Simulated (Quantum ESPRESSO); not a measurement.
**C (Diamond) under biaxial strain, [001] free**

How do the gap, the valleys and the masses of C (Diamond) change in a film strained to its substrate, grown along [001]? The cell was relaxed beforehand at this level; its volume lies 1.1 % under that of the starting entry.

Program: Quantum ESPRESSO 7.5. Level of theory: DFT PBEsol, scalar-relativistic, plane waves, GBRV ultrasoft pseudopotentials. Results are calculated unless marked as measured.

## Step 1: Set-up

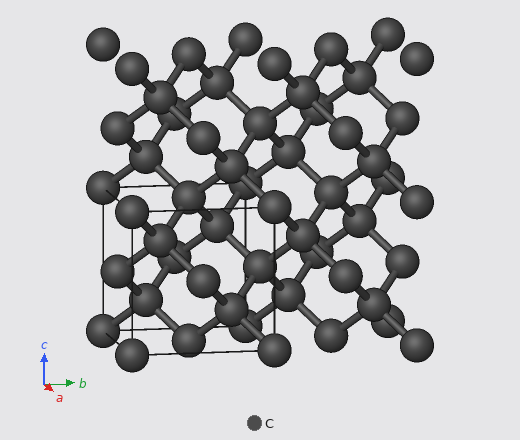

The starting structure, seen slightly off an axis (carbon dark grey). 1×2×2 cells are drawn. This picture shows the conventional cell, with its axes. Bonds to atoms that aren't drawn are left out. Some periodic images of atoms are drawn too.

## Step 2: Ground state

The ground state of the cell from which the strained cells are made.

scf.in reads:

```
 &control
    calculation='scf',
    prefix='x',
    outdir='./tmp',
    pseudo_dir='./pseudo',
    tprnfor=.true.,
    tstress=.true.,
 /
 &system
    ibrav=0,
    nat=2,
    ntyp=1,
    ecutwfc=45.0,
    ecutrho=270.0,
    occupations='fixed',
    nbnd=6,
 /
 &electrons
    conv_thr=1.0d-12,
    mixing_beta=0.7,
    electron_maxstep=100,
 /
ATOMIC_SPECIES
 C      12.0110  C.upf
CELL_PARAMETERS angstrom
     0.000000000    1.777049355    1.777049355
     1.777049355    0.000000000    1.777049355
     1.777049355    1.777049355    0.000000000
ATOMIC_POSITIONS crystal
 C      0.500000000   0.500000000   0.500000000
 C      0.750000000   0.750000000   0.750000000
K_POINTS automatic
 8 8 8 0 0 0
```

Command:

```sh
> OMP_NUM_THREADS=1 mpirun -n 3 pw.x -nk 3 -in scf.in > scf.out
```

What it wrote:

```text
Program PWSCF v.7.5

     This program is part of the open-source Quantum ESPRESSO suite
     for quantum simulation of materials; please cite
         "P. Giannozzi et al., J. Phys.:Condens. Matter 21 395502 (2009);
         "P. Giannozzi et al., J. Phys.:Condens. Matter 29 465901 (2017);
         "P. Giannozzi et al., J. Chem. Phys. 152 154105 (2020);
     in publications or presentations arising from this work. More details at

     Message from routine setup:
[...]
Total force =     0.000000     Total SCF correction =     0.000000

     Computing stress (Cartesian axis) and pressure

          total   stress  (Ry/bohr**3)                   (kbar)     P=        0.31
[...]
-0.00000000   0.00000208  -0.00000000           -0.00        0.31       -0.00
  -0.00000000  -0.00000000   0.00000208           -0.00       -0.00        0.31

     Writing all to output data dir ./tmp/x.save/ :
     XML data file, charge density, pseudopotentials, collected wavefunctions

   JOB DONE.
[key lines of the parts left out:]
!    total energy              =     -22.94753184 Ry
convergence has been achieved in   8 iterations
```

Wall time 3 s (3 MPI ranks of Intel Xeon at 2.80GHz (Skylake/Cascade Lake), shared host); peak memory 0.08 GiB; 7.7 s of CPU time.

A gap read on the k-mesh alone can miss the band edges.

This step gave:

- free energy: -312.2171 eV
- energy per atom: -156.1085 eV
- volume per atom: 5.612 Å³
- pressure: 0.031 GPa
- gap on the ground-state mesh: 4.037 eV

At this level the gap is 4.04 eV on the k-mesh of the self-consistent run, which can miss the band edges.

## Step 3: Cell, strain +0 %

The unstrained member of the series.

Edit scf.in of step 2 so:

```diff
@@ -14,7 +14,8 @@
     ecutrho=270.0,
-    occupations='fixed',
-    nbnd=6,
+    occupations='smearing',
+    smearing='gaussian',
+    degauss=0.001,
  /
  &electrons
-    conv_thr=1.0d-12,
+    conv_thr=1.0d-10,
     mixing_beta=0.7,
@@ -25,4 +26,4 @@
 CELL_PARAMETERS angstrom
-     0.000000000    1.777049355    1.777049355
-     1.777049355    0.000000000    1.777049355
+     0.000000000    1.777049355    1.777101105
+     1.777049355    0.000000000    1.777101105
      1.777049355    1.777049355    0.000000000
```

What it wrote:

```text
[banner, memory and clock lines left out]
Program PWSCF v.7.5

     Message from routine setup:
     using ibrav=0 with symmetry is DISCOURAGED, use correct ibrav instead

     G-vector sticks info

     bravais-lattice index     =            0
     lattice parameter (alat)  =       4.7492  a.u.
     unit-cell volume          =      75.7422 (a.u.)^3
     number of atoms/cell      =            2
     number of atomic types    =            1
[...]
Total force =     0.000000     Total SCF correction =     0.000000

     Computing stress (Cartesian axis) and pressure

          total   stress  (Ry/bohr**3)                   (kbar)     P=        0.18
   0.00000182  -0.00000000   0.00000000            0.27       -0.00        0.00
  -0.00000000   0.00000182   0.00000000           -0.00        0.27        0.00
   0.00000000   0.00000000  -0.00000003            0.00        0.00       -0.00

     XML data file, charge density, pseudopotentials, collected wavefunctions
[key lines of the parts left out:]
!    total energy              =     -22.94753184 Ry
the Fermi energy is    16.0227 ev
convergence has been achieved in   7 iterations
```

Run time: 3.7 s. Hardware: 3 MPI ranks; peak memory 0.08 GiB.

The pressure is 0.02 GPa.

The run ends at a pressure of 0.02 GPa.

## Step 4: Band edges, strain +0 %

The curvature is taken from levels at small steps around each extremum, in 13 directions and at two step lengths.

bands.in reads:

```
 &control
  verbosity = 'high'
    calculation='bands',
    prefix='x',
    outdir='./tmp',
    pseudo_dir='./pseudo',
 /
 &system
  nbnd = 12
    ibrav=0,
    nat=2,
    ntyp=1,
    ecutwfc=45.0,
    ecutrho=270.0,
    occupations='smearing',
    smearing='gaussian',
    degauss=0.001,
 /
 &electrons
  diago_full_acc = .true.
  diago_thr_init = 1.0d-9
    conv_thr=1.0d-10,
    mixing_beta=0.7,
    electron_maxstep=100,
 /
ATOMIC_SPECIES
 C      12.0110  C.upf
CELL_PARAMETERS angstrom
     0.000000000    1.777049355    1.777101105
     1.777049355    0.000000000    1.777101105
     1.777049355    1.777049355    0.000000000
ATOMIC_POSITIONS crystal
 C      0.500000000   0.500000000   0.500000000
 C      0.750000000   0.750000000   0.750000000
K_POINTS crystal
 212
   0.000000000  0.367317294  0.367317294 1
   0.000000000  0.378630341  0.378630341 1
   0.011313048  0.367317294  0.378630341 1
   0.011313377  0.378630671  0.367317294 1
   0.007999533  0.375316826  0.383316359 1
  -0.007999533  0.375316826  0.367317294 1
   0.007999766  0.383316592  0.375316826 1
  -0.007999766  0.367317061  0.375316826 1
      [... 204 more points cut here ...]
```

Command:

```sh
> OMP_NUM_THREADS=1 mpirun -n 3 pw.x -nk 3 -in bands.in > bands.out
```

What it wrote:

```text
[banner, memory and clock lines left out]
Program PWSCF v.7.5

     Atomic positions and unit cell read from directory:
     ./tmp/x.save/

     Message from routine setup:
     using ibrav=0 with symmetry is DISCOURAGED, use correct ibrav instead

     G-vector sticks info

     bravais-lattice index     =            0
     lattice parameter (alat)  =       4.7492  a.u.
     unit-cell volume          =      75.7422 (a.u.)^3
     number of atoms/cell      =            2
     number of atomic types    =            1
     number of electrons       =         8.00
[...]
35.5868  36.9467  46.8967  47.5563

          k = 0.5195 0.0160 0.0000 (   387 PWs)   bands (ev):

    -3.2209   5.1705   7.7441   7.7543  17.5780  20.3030  28.5393  28.5598
    35.4433  36.8747  46.3823  47.7521

          k = 0.5195 0.0000 0.0160 (   387 PWs)   bands (ev):

    -3.2209   5.1705   7.7442   7.7542  17.5780  20.3030  28.5385  28.5606
    35.4433  36.8746  46.3823  47.7518

     [... levels at further points cut ...]
          k = 0.0527 0.0158-0.0185 (   377 PWs)   bands (ev):

    -8.0674  13.1592  13.2975  13.4346  19.0944  19.3621  19.3918  27.1931
    32.7384  38.2817  39.6671  40.8825

     XML data file, pseudopotentials, collected wavefunctions
```

The job ended after 7.9 s (3 MPI ranks; peak memory 0.08 GiB; 21 s of CPU time).

Principal masses from central differences at 0.008 and 0.03 1/Å; none where several bands meet, where no mass tensor could be fitted or where the gap at the point is too small for a parabola; 0.04 and 0.08 1/Å away from Γ, extrapolated to zero step, since the plane-wave count jumps with k; further search points (duplicates, points on the flank of a listed extremum, points without a mass tensor) are left out. Band extrema:

| band | point | k1 | k2 | k3 | valleys in the zone | degeneracy | E - E_VBM (eV) | direct gap there (eV) | m1 (m_e) | m2 (m_e) | m3 (m_e) | DOS mass of one valley (m_e) | conductivity mass (m_e) | non-parabolicity (1/eV) |
| --- | --- | --- | --- | --- | --- | --- | --- | --- | --- | --- | --- | --- | --- | --- |
| conduction | (0,0.37,0.37) | 0 | 0.3673 | 0.3673 | 6 | 1 | 4.034 | 9.799 | 0.286 | 0.286 | 1.62 | 0.51 | 0.394 | - |
| valence | Γ | 0 | 0 | 0 | 1 | 3 | 0 | 5.567 | - | - | - | - | - | - |

The gap is 4.034 eV.

## Step 5: Cell, strain -0.5 %

The strain in the plane is imposed. The free axis is adjusted in a few runs until its stress vanishes, with the ions relaxed where symmetry leaves them free; the last run is shown.

Edit scf.in of step 3 so:

```diff
@@ -26,5 +26,5 @@
 CELL_PARAMETERS angstrom
-     0.000000000    1.777049355    1.777101105
-     1.777049355    0.000000000    1.777101105
-     1.777049355    1.777049355    0.000000000
+     0.000000000    1.768164108    1.779429172
+     1.768164108    0.000000000    1.779429172
+     1.768164108    1.768164108    0.000000000
 ATOMIC_POSITIONS crystal
```

Command:

```sh
> OMP_NUM_THREADS=1 mpirun -n 3 pw.x -nk 3 -in scf.in > scf.out
```

What it wrote:

```text
[banner, memory and clock lines left out]
Program PWSCF v.7.5

     Message from routine setup:
     using ibrav=0 with symmetry is DISCOURAGED, use correct ibrav instead

     G-vector sticks info

     bravais-lattice index     =            0
     lattice parameter (alat)  =       4.7405  a.u.
     unit-cell volume          =      75.0849 (a.u.)^3
     number of atoms/cell      =            2
     number of atomic types    =            1
[...]
Total force =     0.000000     Total SCF correction =     0.000000

     Computing stress (Cartesian axis) and pressure

          total   stress  (Ry/bohr**3)                   (kbar)     P=       39.98
   0.00040772  -0.00000000   0.00000000           59.98       -0.00        0.00
  -0.00000000   0.00040772   0.00000000           -0.00       59.98        0.00
   0.00000000   0.00000000  -0.00000008            0.00        0.00       -0.01

     XML data file, charge density, pseudopotentials, collected wavefunctions
[key lines of the parts left out:]
!    total energy              =     -22.94736217 Ry
the Fermi energy is    16.2261 ev
convergence has been achieved in   7 iterations
```

Elapsed: 3.6 s, on 3 MPI ranks; peak memory 0.22 GiB.

With a free strain of +0.13 %, built into this cell, the stress on the free axis is gone.

## Step 6: Band edges, strain -0.5 %

bands.in reads:

```
 &control
  verbosity = 'high'
    calculation='bands',
    prefix='x',
    outdir='./tmp',
    pseudo_dir='./pseudo',
 /
 &system
  nbnd = 12
    ibrav=0,
    nat=2,
    ntyp=1,
    ecutwfc=45.0,
    ecutrho=270.0,
    occupations='smearing',
    smearing='gaussian',
    degauss=0.001,
 /
 &electrons
  diago_full_acc = .true.
  diago_thr_init = 1.0d-9
    conv_thr=1.0d-10,
    mixing_beta=0.7,
    electron_maxstep=100,
 /
ATOMIC_SPECIES
 C      12.0110  C.upf
CELL_PARAMETERS angstrom
     0.000000000    1.768164108    1.779429172
     1.768164108    0.000000000    1.779429172
     1.768164108    1.768164108    0.000000000
ATOMIC_POSITIONS crystal
 C      0.500000000   0.500000000   0.500000000
 C      0.750000000   0.750000000   0.750000000
K_POINTS crystal
 265
   0.000000000  0.367925182  0.367925182 1
   0.000000000  0.379181665  0.379181665 1
   0.011256482  0.367925182  0.379181665 1
   0.011328198  0.379253380  0.367925182 1
   0.007959535  0.375884717  0.383844252 1
  -0.007959535  0.375884717  0.367925182 1
   0.008010246  0.383894963  0.375884717 1
  -0.008010246  0.367874472  0.375884717 1
      [... 257 more points cut here ...]
```

Command:

```sh
> OMP_NUM_THREADS=1 mpirun -n 3 pw.x -nk 3 -in bands.in > bands.out
```

What it wrote:

```text
[banner, memory and clock lines left out]
Program PWSCF v.7.5

     Atomic positions and unit cell read from directory:
     ./tmp/x.save/

     Message from routine setup:
     using ibrav=0 with symmetry is DISCOURAGED, use correct ibrav instead

     G-vector sticks info

     bravais-lattice index     =            0
     lattice parameter (alat)  =       4.7405  a.u.
     unit-cell volume          =      75.0849 (a.u.)^3
     number of atoms/cell      =            2
     number of atomic types    =            1
     number of electrons       =         8.00
[...]
35.9656  37.2872  47.1551  47.7905

          k = 0.5220 0.0160-0.0000 (   385 PWs)   bands (ev):

    -3.1138   5.3183   7.8119   7.8376  17.7066  20.4377  28.7624  28.9207
    35.8242  37.2148  46.6423  48.0787

          k = 0.5220 0.0000 0.0160 (   385 PWs)   bands (ev):

    -3.1138   5.3185   7.8222   7.8274  17.7065  20.4376  28.7404  28.9416
    35.8251  37.2138  46.6402  47.9986

     [... levels at further points cut ...]
          k = 0.0158-0.0184-0.0173 (   370 PWs)   bands (ev):

    -8.0726  13.5334  13.6422  13.6826  19.2874  19.3092  19.3841  27.5196
    32.9296  39.6751  39.9976  41.0728

     XML data file, pseudopotentials, collected wavefunctions
```

It took 9.3 s on 3 MPI ranks; peak memory 0.22 GiB.

Principal masses from central differences at 0.008 and 0.03 1/Å; none where several bands meet, where no mass tensor could be fitted or where the gap at the point is too small for a parabola; 0.04 and 0.08 1/Å away from Γ, extrapolated to zero step, since the plane-wave count jumps with k; further search points (duplicates, points on the flank of a listed extremum, points without a mass tensor) are left out. Band extrema:

```
      band          point      k1      k2      k3  valleys in the zone  degeneracy  E - E_VBM (eV)  direct gap there (eV)  m1 (m_e)  m2 (m_e)  m3 (m_e)  DOS mass of one valley (m_e)  conductivity mass (m_e)  non-parabolicity (1/eV)
conduction  (0,0.37,0.37)       0  0.3679  0.3679                    4           1           3.971                  9.844     0.285     0.286      1.61                         0.509                    0.394                        -
conduction  (0.37,0.37,0)  0.3663  0.3663       0                    2           1           4.123                    9.9     0.286     0.286      1.65                         0.513                    0.395                        -
   valence              Γ       0       0       0                    1           2               0                  5.533         -         -         -                             -                        -                        -
```

The gap is 3.971 eV, -64 meV against the first member of the series.

## Step 7: Cell, strain +0.5 %

Edit scf.in of step 5 so:

```diff
@@ -26,5 +26,5 @@
 CELL_PARAMETERS angstrom
-     0.000000000    1.768164108    1.779429172
-     1.768164108    0.000000000    1.779429172
-     1.768164108    1.768164108    0.000000000
+     0.000000000    1.785934602    1.774790267
+     1.785934602    0.000000000    1.774790267
+     1.785934602    1.785934602    0.000000000
 ATOMIC_POSITIONS crystal
```

Command:

```sh
> OMP_NUM_THREADS=1 mpirun -n 3 pw.x -nk 3 -in scf.in > scf.out
```

What it wrote:

```text
[banner, memory and clock lines left out]
Program PWSCF v.7.5

     Message from routine setup:
     using ibrav=0 with symmetry is DISCOURAGED, use correct ibrav instead

     G-vector sticks info

     bravais-lattice index     =            0
     lattice parameter (alat)  =       4.7580  a.u.
     unit-cell volume          =      76.4020 (a.u.)^3
     number of atoms/cell      =            2
     number of atomic types    =            1
[...]
Total force =     0.000000     Total SCF correction =     0.000000

     Computing stress (Cartesian axis) and pressure

          total   stress  (Ry/bohr**3)                   (kbar)     P=      -38.18
  -0.00038942  -0.00000000   0.00000000          -57.29       -0.00        0.00
   0.00000000  -0.00038942   0.00000000            0.00      -57.29        0.00
   0.00000000   0.00000000   0.00000017            0.00        0.00        0.02

     XML data file, charge density, pseudopotentials, collected wavefunctions
[key lines of the parts left out:]
!    total energy              =     -22.94739956 Ry
the Fermi energy is    15.8405 ev
convergence has been achieved in   7 iterations
```

The job ended after 4 s (3 MPI ranks; peak memory 0.22 GiB; 9.8 s of CPU time).

With a free strain of -0.13 %, built into this cell, the stress on the free axis is gone.

## Step 8: Band edges, strain +0.5 %

bands.in reads:

```
 &control
  verbosity = 'high'
    calculation='bands',
    prefix='x',
    outdir='./tmp',
    pseudo_dir='./pseudo',
 /
 &system
  nbnd = 12
    ibrav=0,
    nat=2,
    ntyp=1,
    ecutwfc=45.0,
    ecutrho=270.0,
    occupations='smearing',
    smearing='gaussian',
    degauss=0.001,
 /
 &electrons
  diago_full_acc = .true.
  diago_thr_init = 1.0d-9
    conv_thr=1.0d-10,
    mixing_beta=0.7,
    electron_maxstep=100,
 /
ATOMIC_SPECIES
 C      12.0110  C.upf
CELL_PARAMETERS angstrom
     0.000000000    1.785934602    1.774790267
     1.785934602    0.000000000    1.774790267
     1.785934602    1.785934602    0.000000000
ATOMIC_POSITIONS crystal
 C      0.500000000   0.500000000   0.500000000
 C      0.750000000   0.750000000   0.750000000
K_POINTS crystal
 265
   0.000000000  0.366276270  0.366276270 1
   0.000000000  0.377645882  0.377645882 1
   0.011369613  0.366276270  0.377645882 1
   0.011298666  0.377574935  0.366276270 1
   0.008039530  0.374315800  0.382355330 1
  -0.008039530  0.374315800  0.366276270 1
   0.007989363  0.382305163  0.374315800 1
  -0.007989363  0.366326437  0.374315800 1
      [... 257 more points cut here ...]
```

Command:

```sh
> OMP_NUM_THREADS=1 mpirun -n 3 pw.x -nk 3 -in bands.in > bands.out
```

What it wrote:

```text
[banner, memory and clock lines left out]
Program PWSCF v.7.5

     Atomic positions and unit cell read from directory:
     ./tmp/x.save/

     Message from routine setup:
     using ibrav=0 with symmetry is DISCOURAGED, use correct ibrav instead

     G-vector sticks info

     bravais-lattice index     =            0
     lattice parameter (alat)  =       4.7580  a.u.
     unit-cell volume          =      76.4020 (a.u.)^3
     number of atoms/cell      =            2
     number of atomic types    =            1
     number of electrons       =         8.00
[...]
35.2028  36.6072  46.6205  47.2355

          k = 0.5164 0.0160 0.0000 (   387 PWs)   bands (ev):

    -3.3373   5.0400   7.6765   7.6818  17.4514  20.1796  28.1514  28.3446
    35.0571  36.5352  46.1056  47.4377

          k = 0.5164 0.0000 0.0160 (   387 PWs)   bands (ev):

    -3.3373   5.0399   7.6664   7.6917  17.4515  20.1797  28.1731  28.3239
    35.0562  36.5362  46.1092  47.5091

     [... levels at further points cut ...]
          k = 0.0167-0.0185-0.0167 (   390 PWs)   bands (ev):

    -8.1537  13.2271  13.3036  13.3778  18.9101  18.9730  19.0045  26.8069
    32.3875  39.1726  39.4767  40.5705

     XML data file, pseudopotentials, collected wavefunctions
```

Elapsed: 8.8 s, on 3 MPI ranks; peak memory 0.22 GiB.

Principal masses from central differences at 0.008 and 0.03 1/Å; none where several bands meet, where no mass tensor could be fitted or where the gap at the point is too small for a parabola; 0.04 and 0.08 1/Å away from Γ, extrapolated to zero step, since the plane-wave count jumps with k; further search points (duplicates, points on the flank of a listed extremum, points without a mass tensor) are left out. Band extrema:

| band | point | k1 | k2 | k3 | valleys in the zone | degeneracy | E - E_VBM (eV) | direct gap there (eV) | m1 (m_e) | m2 (m_e) | m3 (m_e) | DOS mass of one valley (m_e) | conductivity mass (m_e) | non-parabolicity (1/eV) |
| --- | --- | --- | --- | --- | --- | --- | --- | --- | --- | --- | --- | --- | --- | --- |
| conduction | (0,0.37,0.37) | 0 | 0.3663 | 0.3663 | 4 | 1 | 4.003 | 9.735 | 0.285 | 0.287 | 1.63 | 0.51 | 0.394 | - |
| conduction | (0.37,0.37,0) | 0.3678 | 0.3678 | 0 | 2 | 1 | 3.854 | 9.695 | 0.286 | 0.286 | 1.6 | 0.507 | 0.394 | - |
| valence | Γ | 0 | 0 | 0 | 1 | 1 | 0 | 5.431 | 0.285 | 0.285 | 0.529 | 0.35 | 0.337 | - |

The gap is 3.854 eV, -181 meV against the first member of the series.

[end of part 1 of 3]

[Launcher and loader lines and one remark on files are left out of these logs.]

[Logs are printed without paths, hosts, clocks, repeated set-up lines and the standing remarks that a program may print on its own settings, such as how far it seeks lower states.]

[Hosts, paths, dates, database ids (printed as entryN), source tags and the programs' standing remarks are cut or masked in the printed files.]
